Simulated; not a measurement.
# Sc on the Mg site in MgF₂: how the atoms around it move

Sc on the Mg site in MgF₂, a crystal with space group P4₂/mnm: charge state −1, in a supercell of 72 atoms. The atoms were relaxed with PBEsol.

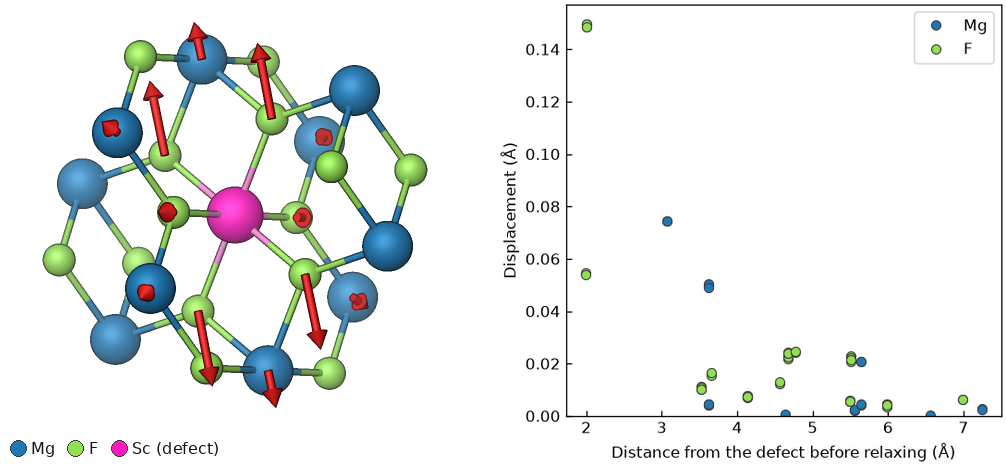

Left: the surroundings of the defect before relaxing, with arrows 10 times as long as the displacements. Right: how far each other atom moves.

The nearest neighbours of the Sc atom are six F. Their distance from it grows from 2.00 to 2.09 Å on average. They don't all do so alike: afterwards they lie between 2.05 and 2.12 Å away. The largest displacement of another atom is 0.15 Å; beyond 4.6 Å, half the shortest distance between a defect and its periodic image, no atom moves by more than 0.03 Å.

Measured cost: 96 s on 4 threads of Arm Neoverse V1, shared host (relaxation of atoms, PBEsol, Mg23ScF48, 72 atoms, charge -1, k-mesh 1×1×1, cutoff 420 eV).
